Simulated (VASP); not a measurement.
# The band structure of VSe₂ by spin

VSe₂ (space group P3̄m1, No. 164); a = 3.380 Å and c = 6.264 Å. Computed with PBEsol in VASP (10 × 10 × 5 k-points). The cell of 3 atoms carries a moment of 0.64 μB. Zero is the Fermi level, the same for both spins.

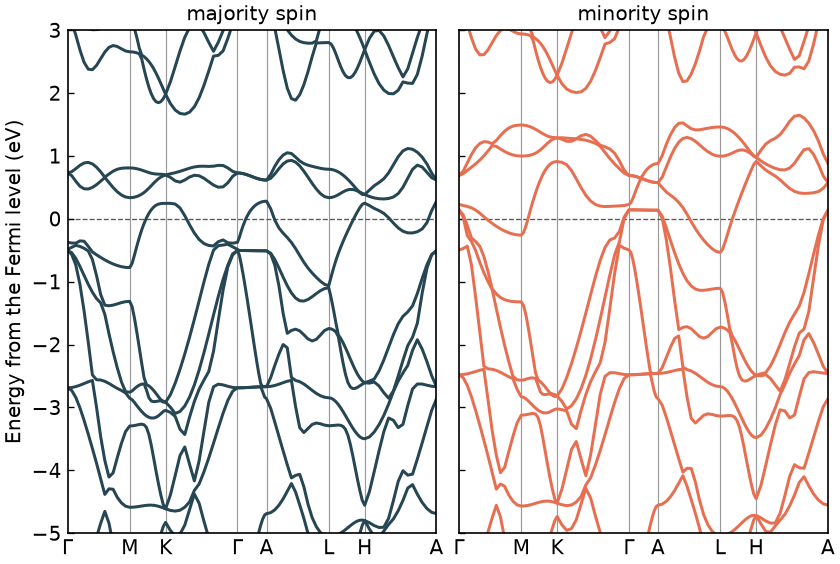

One majority band crosses the Fermi level. Three minority bands cross the Fermi level. The bands are those of this one magnetic state; whether another order of the moments lies lower isn't tested here. Spin–orbit coupling isn't included.

The run (VASP, SCF and bands, PBEsol, spin-polarised, VSe2, 3 atoms, k-mesh 10×10×5, cutoff 400 eV) took 37 s on 4 MPI ranks of Intel Xeon 6975P-C (Granite Rapids), shared host.
